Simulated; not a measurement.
## O_N in AlN (P6_3mc), charge −1

How does the lattice of AlN (P6_3mc) respond to O_N at charge −1, and which states lie at the filling edge? The model is a cell of 72 host atoms with 1 N taken out and 1 O put in.

Method: plane-wave PAW DFT, PBE; relaxation and single points of a defect supercell at fixed charge in a uniform background.

### Step 1. The structure

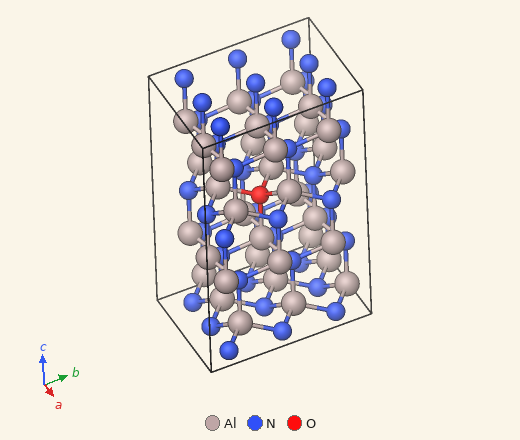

Start, viewed slightly off an axis; aluminium light grey, nitrogen blue, oxygen red. Some periodic images of atoms are drawn too.

The cell holds 72 atoms: 36 Al, 35 N and 1 O. Cell: a = 9.389 Å, b = 9.389 Å, c = 10.035 Å, α = 90.0°, β = 90.0°, γ = 120.0°. It derives from AlN (space group P6_3mc). Nearest the centre at fractional (0.556, 0.444, 0.440): O35 at 0.00 Å, Al26 at 1.90 Å, Al58 at 1.90 Å, Al34 at 1.90 Å, Al33 at 1.91 Å, N28 at 3.09 Å, N32 at 3.09 Å, N60 at 3.09 Å. The cell carries charge −1.

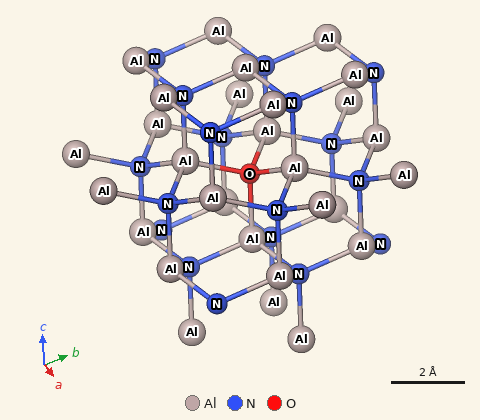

The atoms within 5 Å of the centre.

Coordinates:

```xyz
72
Lattice="9.3893 0.0000 0.0000 -4.6946 8.1313 0.0000 0.0000 0.0000 10.0348" Properties=species:S:1:pos:R:3 pbc="T T T"
Al    1.5649    0.9035    2.5049
Al    0.0000    1.8070    5.0136
N     1.5649    0.9035    4.4192
N     0.0000    1.8070    1.9104
Al    1.5649    0.9035    7.5223
Al    0.0000    1.8070   10.0310
N     1.5649    0.9035    9.4366
N     0.0000    1.8070    6.9279
Al    0.0000    3.6139    2.5049
Al   -1.5649    4.5174    5.0136
N     0.0000    3.6139    4.4192
N    -1.5649    4.5174    1.9104
Al    0.0000    3.6139    7.5223
Al   -1.5649    4.5174   10.0310
N     0.0000    3.6139    9.4366
N    -1.5649    4.5174    6.9279
Al   -1.5649    6.3244    2.5049
Al   -3.1298    7.2279    5.0136
N    -1.5649    6.3244    4.4192
N    -3.1298    7.2279    1.9104
Al   -1.5649    6.3244    7.5223
Al   -3.1298    7.2279   10.0310
N    -1.5649    6.3244    9.4366
N    -3.1298    7.2279    6.9279
Al    4.6946    0.9035    2.5049
Al    3.1298    1.8070    5.0136
N     4.6946    0.9035    4.4192
N     3.1298    1.8070    1.9104
Al    4.6946    0.9035    7.5223
Al    3.1298    1.8070   10.0310
N     4.6946    0.9035    9.4366
N     3.1298    1.8070    6.9279
Al    3.1298    3.6139    2.5049
Al    1.5649    4.5174    5.0136
O     3.1298    3.6139    4.4192
N     1.5649    4.5174    1.9104
Al    3.1298    3.6139    7.5223
Al    1.5649    4.5174   10.0310
N     3.1298    3.6139    9.4366
N     1.5649    4.5174    6.9279
Al    1.5649    6.3244    2.5049
Al    0.0000    7.2279    5.0136
N     1.5649    6.3244    4.4192
N     0.0000    7.2279    1.9104
Al    1.5649    6.3244    7.5223
Al    0.0000    7.2279   10.0310
N     1.5649    6.3244    9.4366
N     0.0000    7.2279    6.9279
Al    7.8244    0.9035    2.5049
Al    6.2595    1.8070    5.0136
N     7.8244    0.9035    4.4192
N     6.2595    1.8070    1.9104
Al    7.8244    0.9035    7.5223
Al    6.2595    1.8070   10.0310
N     7.8244    0.9035    9.4366
N     6.2595    1.8070    6.9279
Al    6.2595    3.6139    2.5049
Al    4.6946    4.5174    5.0136
N     6.2595    3.6139    4.4192
N     4.6946    4.5174    1.9104
Al    6.2595    3.6139    7.5223
Al    4.6946    4.5174   10.0310
N     6.2595    3.6139    9.4366
N     4.6946    4.5174    6.9279
Al    4.6946    6.3244    2.5049
Al    3.1298    7.2279    5.0136
N     4.6946    6.3244    4.4192
N     3.1298    7.2279    1.9104
Al    4.6946    6.3244    7.5223
Al    3.1298    7.2279   10.0310
N     4.6946    6.3244    9.4366
N     3.1298    7.2279    6.9279
```

The host's dielectric constants go in as inputs: (4.49, 4.49, 4.72) for the electrons alone, (8.15, 8.15, 9.65) with the ions, computed on the host (DFPT, PBEsol, on the r2SCAN cell), and a cell off the functional's own equilibrium shifts the ionic part.

The cell's shortest repeat is 9.4 Å.

### Step 2. Relaxing the atoms, PBE

Random displacements of about 0.05 Å break the site symmetry at the start, so that the relaxation can reach a distorted minimum if there is one. Forces are taken at the zone centre alone. The cell holds 1 electron more than the neutral one, with a uniform background that keeps it neutral on the whole.

Input file qm1.relax_smeared/input.yaml:

```yaml
crystal:
  lattice:
    - [9.38927087, 9.0e-08, 0.0]
    - [-4.69463551, 8.13134706, 0.0]
    - [0.0, 0.0, 10.03480661]
  atoms:
    - { symbol: Al, position: [0.22222222, 0.11111111, 0.24961769] }
    - { symbol: Al, position: [0.11111111, 0.22222222, 0.49961769] }
    - { symbol: "N", position: [0.22222222, 0.11111111, 0.44038231] }
    - { symbol: "N", position: [0.11111111, 0.22222222, 0.19038231] }
    - { symbol: Al, position: [0.22222222, 0.11111111, 0.74961769] }
    - { symbol: Al, position: [0.11111111, 0.22222222, 0.99961769] }
    - { symbol: "N", position: [0.22222222, 0.11111111, 0.94038231] }
    - { symbol: "N", position: [0.11111111, 0.22222222, 0.69038231] }
    - { symbol: Al, position: [0.22222222, 0.44444444, 0.24961769] }
    - { symbol: Al, position: [0.11111111, 0.55555556, 0.49961769] }
    - { symbol: "N", position: [0.22222222, 0.44444444, 0.44038231] }
    - { symbol: "N", position: [0.11111111, 0.55555556, 0.19038231] }
    - { symbol: Al, position: [0.22222222, 0.44444444, 0.74961769] }
    - { symbol: Al, position: [0.11111111, 0.55555556, 0.99961769] }
    - { symbol: "N", position: [0.22222222, 0.44444444, 0.94038231] }
    - { symbol: "N", position: [0.11111111, 0.55555556, 0.69038231] }
    - { symbol: Al, position: [0.22222222, 0.77777778, 0.24961769] }
    - { symbol: Al, position: [0.11111111, 0.88888889, 0.49961769] }
    - { symbol: "N", position: [0.22222222, 0.77777778, 0.44038231] }
    - { symbol: "N", position: [0.11111111, 0.88888889, 0.19038231] }
    - { symbol: Al, position: [0.22222222, 0.77777778, 0.74961769] }
    - { symbol: Al, position: [0.11111111, 0.88888889, 0.99961769] }
    - { symbol: "N", position: [0.22222222, 0.77777778, 0.94038231] }
    - { symbol: "N", position: [0.11111111, 0.88888889, 0.69038231] }
    - { symbol: Al, position: [0.55555556, 0.11111111, 0.24961769] }
    - { symbol: Al, position: [0.44444444, 0.22222222, 0.49961769] }
    - { symbol: "N", position: [0.55555556, 0.11111111, 0.44038231] }
    - { symbol: "N", position: [0.44444444, 0.22222222, 0.19038231] }
    - { symbol: Al, position: [0.55555556, 0.11111111, 0.74961769] }
    - { symbol: Al, position: [0.44444444, 0.22222222, 0.99961769] }
    - { symbol: "N", position: [0.55555556, 0.11111111, 0.94038231] }
    - { symbol: "N", position: [0.44444444, 0.22222222, 0.69038231] }
    - { symbol: Al, position: [0.55555556, 0.44444444, 0.24961769] }
    - { symbol: Al, position: [0.44444444, 0.55555556, 0.49961769] }
    - { symbol: O, position: [0.55555556, 0.44444444, 0.44038231] }
    - { symbol: "N", position: [0.44444444, 0.55555556, 0.19038231] }
    - { symbol: Al, position: [0.55555556, 0.44444444, 0.74961769] }
    - { symbol: Al, position: [0.44444444, 0.55555556, 0.99961769] }
    - { symbol: "N", position: [0.55555556, 0.44444444, 0.94038231] }
    - { symbol: "N", position: [0.44444444, 0.55555556, 0.69038231] }
    - { symbol: Al, position: [0.55555556, 0.77777778, 0.24961769] }
    - { symbol: Al, position: [0.44444444, 0.88888889, 0.49961769] }
    - { symbol: "N", position: [0.55555556, 0.77777778, 0.44038231] }
    - { symbol: "N", position: [0.44444444, 0.88888889, 0.19038231] }
    - { symbol: Al, position: [0.55555556, 0.77777778, 0.74961769] }
    - { symbol: Al, position: [0.44444444, 0.88888889, 0.99961769] }
    - { symbol: "N", position: [0.55555556, 0.77777778, 0.94038231] }
    - { symbol: "N", position: [0.44444444, 0.88888889, 0.69038231] }
    - { symbol: Al, position: [0.88888889, 0.11111111, 0.24961769] }
    - { symbol: Al, position: [0.77777778, 0.22222222, 0.49961769] }
    - { symbol: "N", position: [0.88888889, 0.11111111, 0.44038231] }
    - { symbol: "N", position: [0.77777778, 0.22222222, 0.19038231] }
    - { symbol: Al, position: [0.88888889, 0.11111111, 0.74961769] }
    - { symbol: Al, position: [0.77777778, 0.22222222, 0.99961769] }
    - { symbol: "N", position: [0.88888889, 0.11111111, 0.94038231] }
    - { symbol: "N", position: [0.77777778, 0.22222222, 0.69038231] }
    - { symbol: Al, position: [0.88888889, 0.44444444, 0.24961769] }
    - { symbol: Al, position: [0.77777778, 0.55555556, 0.49961769] }
    - { symbol: "N", position: [0.88888889, 0.44444444, 0.44038231] }
    - { symbol: "N", position: [0.77777778, 0.55555556, 0.19038231] }
    - { symbol: Al, position: [0.88888889, 0.44444444, 0.74961769] }
    - { symbol: Al, position: [0.77777778, 0.55555556, 0.99961769] }
    - { symbol: "N", position: [0.88888889, 0.44444444, 0.94038231] }
    - { symbol: "N", position: [0.77777778, 0.55555556, 0.69038231] }
    - { symbol: Al, position: [0.88888889, 0.77777778, 0.24961769] }
    - { symbol: Al, position: [0.77777778, 0.88888889, 0.49961769] }
    - { symbol: "N", position: [0.88888889, 0.77777778, 0.44038231] }
    - { symbol: "N", position: [0.77777778, 0.88888889, 0.19038231] }
    - { symbol: Al, position: [0.88888889, 0.77777778, 0.74961769] }
    - { symbol: Al, position: [0.77777778, 0.88888889, 0.99961769] }
    - { symbol: "N", position: [0.88888889, 0.77777778, 0.94038231] }
    - { symbol: "N", position: [0.77777778, 0.88888889, 0.69038231] }
  host:
    repeats: [3, 3, 2]
    atoms:
      - { symbol: Al, position: [0.66666667, 0.33333333, 0.49923537] }
      - { symbol: Al, position: [0.33333333, 0.66666667, 0.99923537] }
      - { symbol: "N", position: [0.66666667, 0.33333333, 0.88076463] }
      - { symbol: "N", position: [0.33333333, 0.66666667, 0.38076463] }
total_charge: -1
basis:
  ecutwfc: 420
  xc_grid: 2
hamiltonian:
  xc: pbe
  pseudopotentials: { kind: paw, paw: { folder: soft_1 } }
kpoints:
  mp_grid: { grid: [1, 1, 1] }
scf:
  occupations: { method: fermi_dirac, width: 0.01 }
  max_iter: 60
output:
  forces: true
  charged_corrections:
    epsilon: [4.49, 4.49, 4.72]
    static_epsilon: [8.15, 8.15, 9.65]
    defect_position: [0.555556, 0.444444, 0.440382]
relax:
  f_tol: 0.01
  max_steps: 80
  random_displacement: { amplitude: 0.05, seed: 2517 }
checkpoint:
  write: "../qm1.relax_smeared.run"
  compress: false
  write_wavefunctions: true
  write_every: 100000
```

Started as:

```console
> dft run input.yaml --threads 4 --pin off --max-ram 7536MiB --backend cpu --events-out ev --progress --plain --runs-dir out
```

Numbers of over 12 decimals in the logs are rounded to 6 here.

The log of the run:

```text
[... repeated set-up lines and file paths are left out, and long positions are rounded to six places ...]
Engine: dft, aarch64-unknown-linux-gnu
Pseudopotentials: kind: paw
Pseudopotential: Al, paw, valence charge 3, recommended cutoff 420 eV (normal), soft_1/Al.paw
Pseudopotential: N, paw, valence charge 5, recommended cutoff 420 eV (normal), soft_1/N.paw
Pseudopotential: O, paw, valence charge 6, recommended cutoff 420 eV (normal), soft_1/O.paw
Functional definition: PBE
  parameter kappa = 0.804
  parameter beta = 0.066725
  exchange = pbe_x(kappa = kappa, mu = beta*pi^2/3)
  correlation = pbe_c(beta = beta)
Crystal: 72 atoms, lattice volume = 766.132 Å³
Basis set: ecut = 420 eV, 14913 PW (Γ), exchange–correlation on 128×128×144 points (8 copies of the dense FFT grid, shifted against one another)
Bands: 217, of which v1, the nominal top of the filled ones, is band 145 counted from 1 (144 counted from 0)
Symmetry: 1 space group operations
k-points: 1
Non-local potential: Al, projectors of the file, l = 0: 2, l = 1: 2, l = 2: 1
Non-local potential: N, projectors of the file, l = 0: 2, l = 1: 2, l = 2: 1
Non-local potential: O, projectors of the file, l = 0: 2, l = 1: 2, l = 2: 1
PAW form: soft (Blöchl's): semilocal exchange-correlation on the pseudo side does not see the compensation charge
PAW one-centre angular grid: Al, 110 points (default); XC on 64 Gauss nodes
PAW one-centre angular grid: N, 110 points (default); XC on 64 Gauss nodes
PAW one-centre angular grid: O, 110 points (default); XC on 64 Gauss nodes
Initial density: superposition of atomic densities (chi_scale 0.1, normalization cell, long waves kept (reshape's long-wave potential 0.19 eV rms))
Initial wavefunctions: pseudopotential atomic-orbital guess
Functional: x = pbe(κ = 0.804, μ = 0.219515), c = pbe(β = 0.066725)
SCF iter   1: F=—  HF=-33491.199780 eV  |F-HF|=—  |Δ(HF+E_count)|=         —  Δρ=1.35e-1  dr2=1.78e2  ethr=3.10e-3  ⟨swp⟩=6.0  Hψ=959  notcnv=0  defer=3
preconditioner: auto → Resta (q_TF=auto, 2.320 Å⁻¹)  ε∞=3.6  [insulator: Δε(μ)=2.002 eV  Ē_g=14.044 eV  σ=0.010 eV  W_gap=1.00  n_scr=162 (ndim 8)  ℏωp=22.8 eV  f_vac=0.000  D(μ)=0.00/eV (n_scr^D=0)  ε∞_Penn≈3.6]
SCF iter   2: F=—  HF=-33440.989062 eV  |F-HF|=—  |Δ(HF+E_count)|=    5.02e1  Δρ=4.59e-2  dr2=9.76e0  ethr=3.10e-3  ⟨swp⟩=3.0  Hψ=460  notcnv=0  defer=67
SCF iter   3: F=—  HF=-33439.290442 eV  |F-HF|=—  |Δ(HF+E_count)|=    1.70e0  Δρ=2.38e-2  dr2=2.78e0  ethr=3.10e-3  ⟨swp⟩=2.0  Hψ=400  notcnv=0  defer=67
SCF iter   4: F=—  HF=-33439.068383 eV  |F-HF|=—  |Δ(HF+E_count)|=   2.22e-1  Δρ=7.73e-3  dr2=3.55e-1  ethr=9.58e-4  ⟨swp⟩=4.0  Hψ=305  notcnv=0  defer=67
SCF iter   5: F=—  HF=-33438.997644 eV  |F-HF|=—  |Δ(HF+E_count)|=   7.07e-2  Δρ=1.43e-3  dr2=1.03e-2  ethr=1.22e-4  ⟨swp⟩=6.0  Hψ=406  notcnv=0  defer=67
SCF iter   6: F=—  HF=-33439.006974 eV  |F-HF|=—  |Δ(HF+E_count)|=   9.33e-3  Δρ=3.48e-4  dr2=9.27e-4  ethr=3.54e-6  ⟨swp⟩=2.0  Hψ=300  notcnv=0  defer=67
SCF iter   7: F=—  HF=-33439.007643 eV  |F-HF|=—  |Δ(HF+E_count)|=   6.69e-4  Δρ=1.53e-4  dr2=1.94e-4  ethr=3.20e-7  ⟨swp⟩=2.0  Hψ=331  notcnv=0  defer=67
SCF iter   8: F=—  HF=-33439.007628 eV  |F-HF|=—  |Δ(HF+E_count)|=   1.51e-5  Δρ=5.68e-5  dr2=2.20e-5  ethr=6.70e-8  ⟨swp⟩=2.0  Hψ=293  notcnv=0  defer=67
SCF iter   9: F=-33439.007627 eV  HF=-33439.007627 eV  |F-HF|=1.68e-7  |Δ(HF+E_count)|=   7.12e-7  Δρ=1.14e-5  dr2=9.11e-7  ethr=8.62e-10  ⟨swp⟩=4.0  Hψ=620  notcnv=0
SCF 1 converged in 9 iterations: F = -33439.007627 eV  dr2 = 9.11e-7
  greatest PAW one-centre occupation: 0.873 electrons in one spin orbital (limit 2), on the O atom at site 34 (counted from 0), in its partial waves of l = 0
relax step   1: F+E_penalty+E_count = -33439.00762667 eV  Δ(F+E_penalty+E_count) = +0.000e0 eV  max|allowed force component| = 2.025e0 eV/Å  Δτ_max = 0.0000 Å  (9 SCF iters, dr2 threshold 2.50e-6 eV, accepted)
[... the SCF cycles and remarks between the steps are left out from here to the last step ...]
relax step   2: F+E_penalty+E_count = -33440.13362557 eV  Δ(F+E_penalty+E_count) = -1.126e0 eV  max|allowed force component| = 1.173e0 eV/Å  Δτ_max = 0.0441 Å  (6 SCF iters, dr2 threshold 1.00e-4 eV, accepted)
relax step   3: F+E_penalty+E_count = -33440.73044928 eV  Δ(F+E_penalty+E_count) = -5.968e-1 eV  max|allowed force component| = 3.077e-2 eV/Å  Δτ_max = 0.0477 Å  (6 SCF iters, dr2 threshold 8.61e-5 eV, accepted)
relax step   4: F+E_penalty+E_count = -33440.73044936 eV  Δ(F+E_penalty+E_count) = -8.230e-8 eV  max|allowed force component| = 3.080e-2 eV/Å  Δτ_max = 0.0000 Å  (6 SCF iters, accepted)
SCF iter   1: F=—  HF=-33440.732037 eV  |F-HF|=—  |Δ(HF+E_count)|=         —  Δρ=2.76e-4  dr2=6.91e-4  ethr=4.89e-6  ⟨swp⟩=6.0  Hψ=563  notcnv=0  defer=68
SCF iter   2: F=—  HF=-33440.731889 eV  |F-HF|=—  |Δ(HF+E_count)|=   1.48e-4  Δρ=1.46e-4  dr2=1.86e-4  ethr=2.38e-7  ⟨swp⟩=1.0  Hψ=250  notcnv=0  defer=68
SCF iter   3: F=—  HF=-33440.731825 eV  |F-HF|=—  |Δ(HF+E_count)|=   6.44e-5  Δρ=2.05e-5  dr2=2.33e-6  ethr=6.40e-8  ⟨swp⟩=2.0  Hψ=254  notcnv=0  defer=68
SCF iter   4: F=—  HF=-33440.731334 eV  |F-HF|=—  |Δ(HF+E_count)|=   4.90e-4  Δρ=7.77e-6  dr2=2.97e-7  ethr=8.03e-10  ⟨swp⟩=2.0  Hψ=294  notcnv=0  defer=68
iter 5 did not close the SCF: its close was put off for the readings that it lacked (scf_convergence_deferred on its scf_iter line)
SCF iter   5: F=-33440.731334 eV  HF=-33440.731334 eV  |F-HF|=1.03e-9  |Δ(HF+E_count)|=   6.48e-8  Δρ=2.14e-6  dr2=2.40e-8  ethr=1.02e-10  ⟨swp⟩=2.0  Hψ=257  notcnv=0  defer=68
SCF iter   6: F=-33440.731334 eV  HF=-33440.731334 eV  |F-HF|=4.58e-10  |Δ(HF+E_count)|=   5.35e-9  Δρ=3.84e-7  dr2=9.43e-10  ethr=8.28e-12  ⟨swp⟩=2.0  Hψ=480  notcnv=0
SCF 5 converged in 6 iterations: F = -33440.731334 eV  dr2 = 9.43e-10
relax step   5: F+E_penalty+E_count = -33440.73133440 eV  Δ(F+E_penalty+E_count) = -8.850e-4 eV  max|allowed force component| = 2.606e-3 eV/Å  Δτ_max = 0.0033 Å  (6 SCF iters, accepted)
NSCF: frozen V_eff on 1 k-points
the band table was solved once a step of the walk had ended and its energy, with any forces and stress, was formed, with the checks that follow a solve (1123 applications of the Hamiltonian). They found nothing against the state; [...]
SCF converged after 6 iterations
Free energy (F): -33440.731334 eV
Harris-Foulkes:  -33440.731334 eV  (|F-HF|=4.58e-10)
Internal energy: -33440.731334 eV  (E = F + TS)
E sigma→0 (E₀):  -33440.731334 eV
Fermi energy:    11.350628 eV
--- Per-component energies (eV) ---
  E_band       = 511.755791
  E_kinetic    = 5684.760364
  E_local      = -7838.296527  (includes V_loc(G=0)·N_el)
  E_nonlocal   = 1621.670697
  E_hartree    = 2904.189517
  E_xc         = -3584.632042
  E_vxc        = -3876.414353  (∫ρ·V_xc dr)
  E_paw        = -21555.092852  (= ΣΔE_a)
  E_vpaw       = -888.373069  (= ΣTr[D̂ρ^β])
  E_aug_tail   = 0.030732  (compensation charges beyond the density's cutoff)
  E_ewald      = -10673.361224
  E_smearing   = -0.000000  (= −TS)
  E_closure    = 0.000000  (closes the sum)
  E_deformation_potential = -16.839592  (in the stress; not in F)
  Σ components = -33440.731334   (vs F -33440.731334, Δ=0.00e0)
--- Forces (eV/Å), atoms counted from 1 ---
  atom   1  Al    -0.00070761    -0.00030588     0.00048611
  atom   2  Al    -0.00046038    -0.00038461     0.00023070
  [... 23 atoms left out ...]
  atom  26  Al    -0.00143751    -0.00188567     0.00087782
  [... 1 atom left out ...]
  atom  28  N     -0.00012376     0.00129393     0.00065258
  [... 3 atoms left out ...]
  atom  32  N      0.00097365    -0.00031676    -0.00076995
  atom  33  Al     0.00054192     0.00003700    -0.00219987
  atom  34  Al    -0.00102091     0.00106494     0.00196778
  atom  35  O      0.00054227     0.00067140     0.00075046
  atom  36  N      0.00005362    -0.00107167     0.00159008
  [... 21 atoms left out ...]
  atom  58  Al     0.00173509     0.00042038     0.00101498
  [... 1 atom left out ...]
  atom  60  N      0.00019926    -0.00024270     0.00146155
  [... 3 atoms left out ...]
  atom  64  N      0.00013846    -0.00092425    -0.00128196
  [... 8 atoms left out ...]
  max |Σ_I F_I| component: 1.16e-4 eV/Å
--- Charged-cell corrections in eV (Makov–Payne, q = -1.000 e, ε = [8.150, 8.150, 9.650]) ---
  F (periodic)     = -33440.731334  (uncorrected; the corrections below are reported, never added to it)
  E_corr1          = +0.260789  (monopole, q²α_M/2ε̄L, of the cell on which ε is isotropic)
  F Makov-Payne    = -33440.470545  (F + E_corr1; no measured alignment; for a localised charge, not one spread in a band: unchecked)
  no potential alignment in this run, which stands beside a crystal: run the host's input off dft write-host-input, and read the two finished runs by dft place-levels (neither reads a slab, a wire or a sheet, whose cell leaves a vacuum)
--- Band table (eV) ---
  k-point 0: bands = ["-11.7998", "-8.0136", "-7.2110", "-7.1607", [... 209 left out ...] "17.1510", "17.3304", "17.8581", "17.8726"]
--- Relaxed structure (5 steps of the walk, 5 accepted, 0 SCFs on fresh bases) ---
  F+E_penalty+E_count = -33440.73133440 eV   max|allowed force component| = 2.606e-3 eV/Å
  atoms:
    - { symbol: Al, position: [0.221379, 0.111380, 0.248563] }
    - { symbol: Al, position: [0.110668, 0.222455, 0.499591] }
    [... 23 atoms left out ...]
    - { symbol: Al, position: [0.441382, 0.217125, 0.500688] }
    [... 1 atom left out ...]
    - { symbol: N, position: [0.443959, 0.222291, 0.190024] }
    [... 3 atoms left out ...]
    - { symbol: N, position: [0.444386, 0.223160, 0.690111] }
    - { symbol: Al, position: [0.555151, 0.444698, 0.240420] }
    - { symbol: Al, position: [0.441372, 0.558499, 0.500686] }
    - { symbol: O, position: [0.555148, 0.444696, 0.437237] }
    - { symbol: N, position: [0.443961, 0.555913, 0.190024] }
    [... 21 atoms left out ...]
    - { symbol: Al, position: [0.782740, 0.558498, 0.500691] }
    [... 1 atom left out ...]
    - { symbol: N, position: [0.777560, 0.555901, 0.190031] }
    [... 3 atoms left out ...]
    - { symbol: N, position: [0.776715, 0.555483, 0.690118] }
    [... 8 atoms left out ...]
```

It took 18 s on 4 threads of Arm Neoverse V2, shared host; peak memory 0.86 GiB; 65 s of CPU time.

[end of part 1 of 2]

[Logs are printed without paths, hosts, clocks, repeated set-up lines and the standing remarks that a program may print on its own settings, such as how far it seeks lower states.]

[Hosts, paths, dates, database ids (printed as entryN), source tags and the programs' standing remarks are cut or masked in the printed files.]

[A defect's name tells the site on which it was built; relaxed atoms can leave that site.]

[For some hosts the program warned that the k-mesh of the response run may be too coarse for force constants and the static dielectric constant; such warnings are not shown here.]
